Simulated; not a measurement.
# HfO₂: infrared lines

HfO₂, cubic, space group Fm3̄m (No. 225), a = 4.978 Å. Zone-centre modes computed with LDA from force constants that density-functional perturbation theory gave on 4 × 4 × 4 wavevectors (a plane-wave cutoff of 420 eV and 8 × 8 × 8 k-points). Each line is drawn with a width of 12 cm⁻¹, chosen for the plot; the lines are those of transverse modes, and the longitudinal ones of polar modes lie higher.

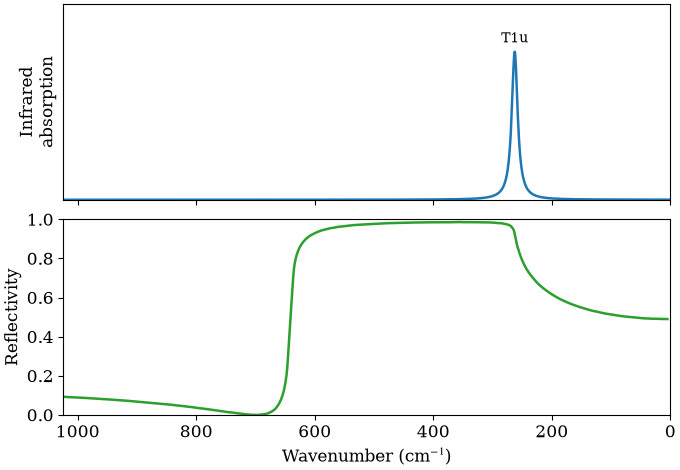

The primitive cell has three atoms, so there are 6 optical modes at the zone centre; they fall on two frequencies. Only the T1u mode at 262.6 cm⁻¹ shows in the infrared spectrum. The vibrations raise the dielectric constant from 5.39 (electrons alone) to 32.1. By the Lyddane–Sachs–Teller relation the longitudinal partner of the single infrared mode then lies at 641 cm⁻¹. More than 80 % of the light is reflected from about 250 to 630 cm⁻¹: the reststrahlen band. The reflectivity treats each mode as an oscillator whose damping is assumed to be 2 % of its frequency. Away from the zone centre this structure has imaginary frequencies with LDA, so it isn't stable at this level.

```
frequency (cm⁻¹)  modes  symmetry  infrared (strongest = 100)
           262.6      3       T1u                         100
           608.8      3       T2g                           0
```

Pure HfO₂ takes this form only at high temperature.

The run (DFPT phonons, LDA, HfO2, 3 atoms, k-mesh 8×8×8, cutoff 420 eV, q-mesh 4×4×4) took 83 s on 4 threads of Arm Neoverse V2, shared host.
